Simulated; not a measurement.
## Where C_i (4-fold void) puts its levels in the gap of SiC (F-43m)

Wanted: the transition levels of a self-interstitial in SiC (F-43m), from a cell of 54 host atoms with 1 C put in.

Method: place-levels on r2SCAN runs: charge-transition levels and formation energies with image-charge correction and potential alignment at the atomic sites.

Experimental background.

“Insight into the structural, elastic and electronic properties of a new orthorhombic 6O-SiC polytype” (2020, pmc:7200658) quotes from earlier work for SiC, cubic 3C zincblende (literature value): band gap (indirect gap) 2.4 eV [literature value; measurement temperature and method not stated].

This is a report of a sequence of runs, with most program output left out.

### Step 1. The structure

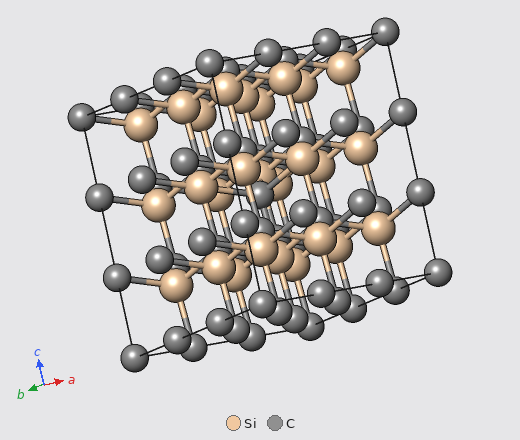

The cell as given, from a free direction (silicon light orange, carbon grey). Bonds to atoms that aren't drawn are left out. Some periodic images of atoms are drawn too.

The cell holds 55 atoms: 27 Si and 28 C. Cell: a = 9.242 Å, b = 9.242 Å, c = 9.242 Å, α = 60.0°, β = 60.0°, γ = 60.0°. It derives from SiC (space group F-43m). Nearest the centre at fractional (0.250, 0.917, 0.250): C55 at 0.00 Å, Si21 at 1.89 Å, Si3 at 1.89 Å, Si19 at 1.89 Å, Si33 at 1.89 Å, C4 at 2.18 Å, C20 at 2.18 Å, C2 at 2.18 Å.

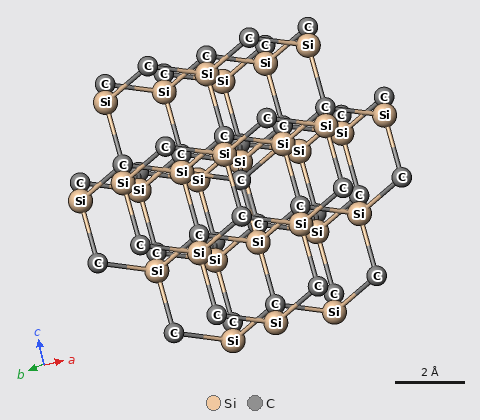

The atoms within 5 Å of the centre.

The host's dielectric constants go in as inputs: 7.01 for the electrons alone, 10.34 with the ions, computed on the host (DFPT, PBEsol, on the LDA cell), and a cell off the functional's own equilibrium shifts the ionic part.

The cell's shortest repeat is 9.2 Å.

### Step 2. What was run first

A transition level is the Fermi level at which two charge states cost the same, so each charge needs its own total energy, at its own relaxed structure.

Each atom starts 0.05 Å or so off its site in a random direction: a symmetric start keeps its symmetry, and would miss off-centre moves and Jahn–Teller distortions. Forces are taken on a 2×2×2 shifted mesh. The cell holds 2 electrons more than the neutral one, with a uniform background that keeps it neutral on the whole.

The sampling was tested on the host first: at the k-points planned (1x1x1 shifted 0.25 0.25 0.25) its energy lies 0.119 eV an atom from the dense-mesh value, so the final energies take a denser sampling.

One of the inputs; charge, spin and start change from state to state.

The input, qm2.relax/input.yaml:

```yaml
crystal:
  lattice:
    - [0.0, 6.53484224, 6.53484224]
    - [6.53484224, 0.0, 6.53484224]
    - [6.53484224, 6.53484224, 0.0]
  atoms:
    - { symbol: Si, position: [0.0, 0.0, 0.0] }
    - { symbol: C, position: [0.08333333, 0.08333333, 0.08333333] }
    - { symbol: Si, position: [0.0, 0.0, 0.33333333] }
    - { symbol: C, position: [0.08333333, 0.08333333, 0.41666667] }
    - { symbol: Si, position: [0.0, 0.0, 0.66666667] }
[... 1 atom line left out ...]
    - { symbol: Si, position: [0.0, 0.33333333, 0.0] }
[... 1 atom line left out ...]
    - { symbol: Si, position: [0.0, 0.33333333, 0.33333333] }
[... 6 atom lines left out ...]
    - { symbol: C, position: [0.08333333, 0.75, 0.41666667] }
    - { symbol: Si, position: [0.0, 0.66666667, 0.66666667] }
[... 1 atom line left out ...]
    - { symbol: Si, position: [0.33333333, 0.0, 0.0] }
    - { symbol: C, position: [0.41666667, 0.08333333, 0.08333333] }
    - { symbol: Si, position: [0.33333333, 0.0, 0.33333333] }
[... 3 atom lines left out ...]
    - { symbol: Si, position: [0.33333333, 0.33333333, 0.0] }
[... 6 atom lines left out ...]
    - { symbol: C, position: [0.41666667, 0.75, 0.08333333] }
    - { symbol: Si, position: [0.33333333, 0.66666667, 0.33333333] }
    - { symbol: C, position: [0.41666667, 0.75, 0.41666667] }
    - { symbol: Si, position: [0.33333333, 0.66666667, 0.66666667] }
[... 1 atom line left out ...]
    - { symbol: Si, position: [0.66666667, 0.0, 0.0] }
[... 13 atom lines left out ...]
    - { symbol: Si, position: [0.66666667, 0.66666667, 0.33333333] }
[... 3 atom lines left out ...]
    - { symbol: C, position: [0.25, 0.916667, 0.25] }
  host:
    repeats: [3, 3, 3]
    atoms:
      - { symbol: Si, position: [0.0, 0.0, 0.0] }
      - { symbol: C, position: [0.25, 0.25, 0.25] }
total_charge: -2
basis:
  ecutwfc: 500
  xc_grid: 2
hamiltonian:
  xc: r2scan
kpoints:
  mp_grid: { grid: [2, 2, 2], shift: [0.5, 0.5, 0.5] }
scf:
  occupations: { method: fixed }
  max_iter: 80
output:
  forces: true
  charged_corrections:
    epsilon: 7.01
    static_epsilon: 10.34
    defect_position: [0.25, 0.916667, 0.25]
relax:
  f_tol: 0.02
  max_steps: 80
  random_displacement: { amplitude: 0.05, seed: 3595 }
checkpoint:
  write: "../qm2.relax.run"
  compress: false
  write_wavefunctions: true
  write_every: 100000
```

Command:

```bash
$ dft run input.yaml --threads 4 --pin off --max-ram 7536MiB --backend cpu --events-out ev --progress --plain --runs-dir out
```

The run of this state that the levels use, under r2SCAN:

The input, qm2.point/input.yaml:

```yaml
crystal:
  checkpoint: "../qm2.relax.run"
  host: checkpoint
total_charge: -2
basis:
  ecutwfc: 500
  xc_grid: 2
hamiltonian:
  xc: r2scan
kpoints:
  mp_grid: { grid: [2, 2, 2], shift: [0.5, 0.5, 0.5] }
scf:
  occupations: { method: fixed }
  max_iter: 80
output:
  forces: true
  eigenvalues: true
  charged_corrections:
    epsilon: 7.01
    static_epsilon: 10.34
    defect_position: [0.25, 0.916667, 0.25]
  eigenstates: { localisation: true }
  populations: true
  band_densities: [{ bands: [v1, v1] }, { bands: [c1, c1] }]
  write_density: true
  write_potential: true
  volumetric_format: npy
checkpoint:
  read: "../qm2.relax.run"
  write: "../qm2.point.run"
  compress: false
  write_wavefunctions: false
  write_every: 100000
```

Relaxations under r2SCAN at a 2×2×2 shifted mesh; times on 4 threads of Arm Neoverse V1, shared host:

| charge | moment (μB) | occupations | outcome | steps | largest displacement against the far atoms (Å) | time |
| --- | --- | --- | --- | --- | --- | --- |
| −3 | 1 | fixed | timeout | 19 | - | 18 min |
| −2 | 0 | fixed | converged | 22 | 1.35 | 7.8 min |
| −1 | 1 | fixed | timeout | 13 | - | 13 min |
| 0 | 0 | fixed | converged | 29 | 1.29 | 9.5 min |
| +1 | 1 | fixed | timeout | 12 | - | 11 min |
| −2 | 2 | fixed | timeout | 13 | - | 11 min |
| 0 | 2 | fixed | timeout | 14 | - | 11 min |

Single points under r2SCAN at a 2×2×2 shifted mesh; times on 4 threads of Arm Neoverse V1, shared host:

| charge | moment (μB) | occupations | outcome | time |
| --- | --- | --- | --- | --- |
| −2 | 0 | fixed | converged | 26 s |
| 0 | 0 | fixed | converged | 26 s |

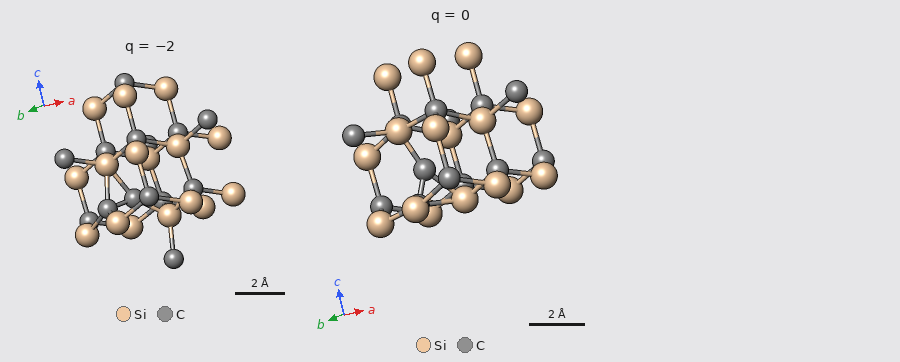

The structures near the centre after relaxation with r2SCAN, by charge.

Distances (Å) from C55 to the nearest atoms after relaxation with r2SCAN:

| charge | moment (μB) | 1. | 2. | 3. | 4. | 5. | 6. |
| --- | --- | --- | --- | --- | --- | --- | --- |
| −2 | 0 | C 1.39 | Si 1.68 | Si 1.83 | C 2.50 | Si 2.51 | C 2.58 |
| 0 | 0 | C 1.36 | Si 1.70 | Si 1.88 | C 2.50 | C 2.50 | Si 2.63 |

### Step 3. Levels against the band edges, r2SCAN

A charged cell interacts with its images and the background, and its potential has another zero than the host's. place-levels removes the first by a point-charge model, screened by the static dielectric constant since the ions have relaxed around the charge, and the second by comparing potentials at atoms far from the defect.

The host is a run of the defect-free crystal in the same cutoffs, grids and k-points, so that basis and sampling errors cancel in part in the differences. The host is run in a cell of 2 atoms on a matching mesh. Its band edges are searched through the zone by a band path, so the gap is smaller than, or equal to, that on the mesh. Chemical potentials are energies per atom of C (diamond), run with the same functional and cutoff. Carbon is taken as diamond, which semilocal functionals can put about 0.1 eV an atom over graphite.

The input, levels.point.yaml:

```yaml
host:
  run: host.point.run
states: [qm2.point.run, q0.point.run]
geometry_from:
  qm2.point.run: qm2.relax.run
  q0.point.run: q0.relax.run
  host.point.run: host.relax.run
chemical_potentials:
  C:
    energy: -251.555749
    dataset: <sha256 of the dataset>
epsilon: 7.01
static_epsilon: 10.34
vertical:
  - { from: qm2.point.run, to: qm2.point_neutral.run }
```

Command:

```bash
$ dft place-levels levels.point.yaml -- --threads 4 --pin off --max-ram 7536MiB
```

Run time: 0.2 s. Hardware: 4 threads of Arm Neoverse V1, shared host.

Under r2SCAN the gap is 1.71 eV, (0/−2) 1.71 (with band filling) eV.

Levels between the charges placed, in eV above the valence top:

|  | gap (eV) | (0/−2) |
| --- | --- | --- |
| r2SCAN | 1.71 | 1.71 |

Corrections by state:

| charge | moment (μB) | image terms and alignment (eV) | band filling (eV) | ε used | over the lowest of its charge, as the program ranks them, band filling apart (eV) |
| --- | --- | --- | --- | --- | --- |
| 0 | 0.0 | 0.000 | - | - | 0.000 |
| −2 | 0.0 | 0.513 | -1.845 | 10.34 | 0.000 |

The charged structures listed were also run neutral, and place-levels reads from each pair, by the potential or the spins, how wide the charge is by which they differ; that can be the carrier of either run.

| charge | rms radius (Å) | spread where it is widest against the cell (Å) | wide from (Å) | reading |
| --- | --- | --- | --- | --- |
| −2 | 3.2 | 2.20 | 1.31 | wide |

The neutral runs of these pairs need not share the spin of the lowest neutral state, and very wide values only mean spread over the cell.

From the program's caveats on the states, each cut to its opening words:

- charge 0: its alignment with the host at atomic sites is doubtful: the mean over the far sites moves by +0.0817 eV from their farther parts to their nearer, more than [...]
- charge −2: it parts from the run at its places by a charge that spreads by about 2.2 Å along one vector (1.3 Å or more is wide), by its potential at epsilon 7.01, taken [...]
- charge −2: a band-filling correction moves a carrier to the host's band edge, which changes its energy by -1.845 eV
- charge −2: the far atoms show a dipole or second moment of the defect's charge, for which the correction takes or leaves out 0.279 eV: further moments aren't read, and [...]

The host's formation energy from the elements is -0.356 eV per atom; it sets how far the chemical potentials can move.

Formation energies (eV), C-rich (Δμ(C) = 0.00 eV, Δμ(Si) = -0.71 eV):

| charge | Fermi level at the valence top | at the conduction bottom |
| --- | --- | --- |
| 0 | 6.95 | 6.95 |
| −2 | 10.38 | 6.95 |

Formation energies (eV), Si-rich (Δμ(Si) = 0.00 eV, Δμ(C) = -0.71 eV):

| charge | Fermi level at the valence top | at the conduction bottom |
| --- | --- | --- |
| 0 | 7.66 | 7.66 |
| −2 | 11.09 | 7.66 |

### Step 4. place-levels, PBEsol

PBEsol on the same structure is run to see how far the result rests on the functional, though not on the errors that semilocal functionals share.

The input, qm2.pbesol/input.yaml:

```yaml
crystal:
  checkpoint: "../qm2.relax.run"
  host: checkpoint
total_charge: -2
basis:
  ecutwfc: 420
  xc_grid: 2
hamiltonian:
  xc: pbesol
kpoints:
  mp_grid: { grid: [2, 2, 2], shift: [0.5, 0.5, 0.5] }
scf:
  occupations: { method: fermi_dirac, width: 0.01 }
  max_iter: 80
output:
  forces: true
  eigenvalues: true
  charged_corrections:
    epsilon: 7.01
    static_epsilon: 10.34
    defect_position: [0.25, 0.916667, 0.25]
checkpoint:
  write: "../qm2.pbesol.run"
  compress: false
  write_wavefunctions: false
  write_every: 100000
```

Elapsed: 20 s, on 4 threads; peak memory 1.9 GiB.

The input, levels.pbesol.yaml:

```yaml
host:
  run: host.pbesol.run
  levels_from: { run: edges.pbesol.run }
states: [qm2.pbesol.run, q0.pbesol.run]
geometry_from:
  qm2.pbesol.run: qm2.relax.run
  q0.pbesol.run: q0.relax.run
  host.pbesol.run: host.relax.run
chemical_potentials:
  C:
    energy: -246.667945
    dataset: <sha256 of the dataset>
```

Command:

```bash
$ dft place-levels levels.pbesol.yaml -- --threads 4 --pin off --max-ram 7536MiB
```

It took 0.18 s on 4 threads.

Under PBEsol the gap is 1.24 eV, (0/−2) 1.24 (with band filling) eV; the stage before (r2SCAN) gave a gap of 1.71 eV and levels within 0.47 eV of these.

### Step 5. Cost and result

Levels between neighbouring charges, in eV above each run's own valence top:

|  | gap (eV) | (0/−2) | CPU time a state at this stage (restarts are quicker than cold starts) |
| --- | --- | --- | --- |
| r2SCAN, 2×2×2 shifted mesh | 1.71 | 1.71 | 1.7 min |
| PBEsol on r2SCAN structures, 2×2×2 shifted mesh | 1.24 | 1.24 | 80 s |

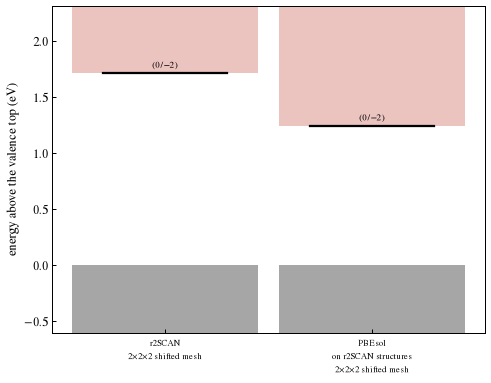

Levels between stable charges at each rung, each against its own band edges (shaded).

### Step 6. Results

| Property | Result |
| --- | --- |
| gap of the host | 1.71 eV (r2SCAN) |
| level (0/minus 2) | 1.71 eV above the valence top, at the conduction bottom (2.63 eV above the valence top without the band-filling term) |
| lowest of the charges placed, just above the valence top (0.02 eV) | 0 |
| lowest of the charges placed, just below the conduction bottom (0.02 eV) | 0 |
| lowest formation energy at mid-gap of the charges run, C-rich | 6.95 eV |
| lowest formation energy at mid-gap of the charges run, Si-rich | 7.66 eV |
| standing of these levels | doubtful, see below |

Of the charges placed (−2 and 0), 0 is the lowest from 0.02 eV above the valence top to 0.02 eV below the conduction bottom, a gap of 1.71 eV. An unfinished run of charge −2 (2 μB) already stood 0.06 eV below the state placed, so levels with that charge are not final. Charge −1 is missing from the list. Charges above 0 were not placed, so these runs say nothing of levels that involve them. States placed: 0 at 0 μB; −2 at 0 μB. Other spin states or structures, where not listed, weren't placed. The program finds carriers beyond a band edge of the host and adds a band-filling term at charge −2 (-1.84 eV); steps to such a charge show no bound level, and a defect level inside a band would be read the same way. At charge −2 and 0 the atom put in ends up to 1.3 Å from its starting place, so the name tells the start alone and the levels can join different sites. Charge −3, −1 and +1 was tried but is not among the states placed, since no run of it finished at this stage. The program doubts the alignment of potentials for at least one state, a sign that the cell is small. Keep in mind: r2SCAN makes the gap too small and tends to spread out bound carriers.

Comparison with the measured values:

```
                             quantity  measured           PBEsol           r2SCAN
band gap (least gap of the host) (eV)       2.4  1.24 (-1.16 eV)  1.71 (-0.69 eV)
```

Measured values from pmc:7200658 (2020).

**Verdict.** For the band gap, of the levels listed nearest comes r2SCAN (-0.69 eV, a clear miss) and farthest PBEsol (-1.16 eV, a clear miss). Local and semilocal functionals usually give gaps below the measured ones. Zero-point and thermal motion shift the measured gap.

[Logs are printed without paths, hosts, clocks, repeated set-up lines and the standing remarks that a program may print on its own settings, such as how far it seeks lower states.]

[Hosts, paths, dates, database ids (printed as entryN), source tags and the programs' standing remarks are cut or masked in the printed files.]

[Where a table of states has a column of steps, it counts the stored structures, which are thinned; the runs took as many ionic steps or more.]

[A defect's name tells the site on which it was built; relaxed atoms can leave that site.]

[For some hosts the program warned that the k-mesh of the response run may be too coarse for force constants and the static dielectric constant; such warnings are not shown here.]
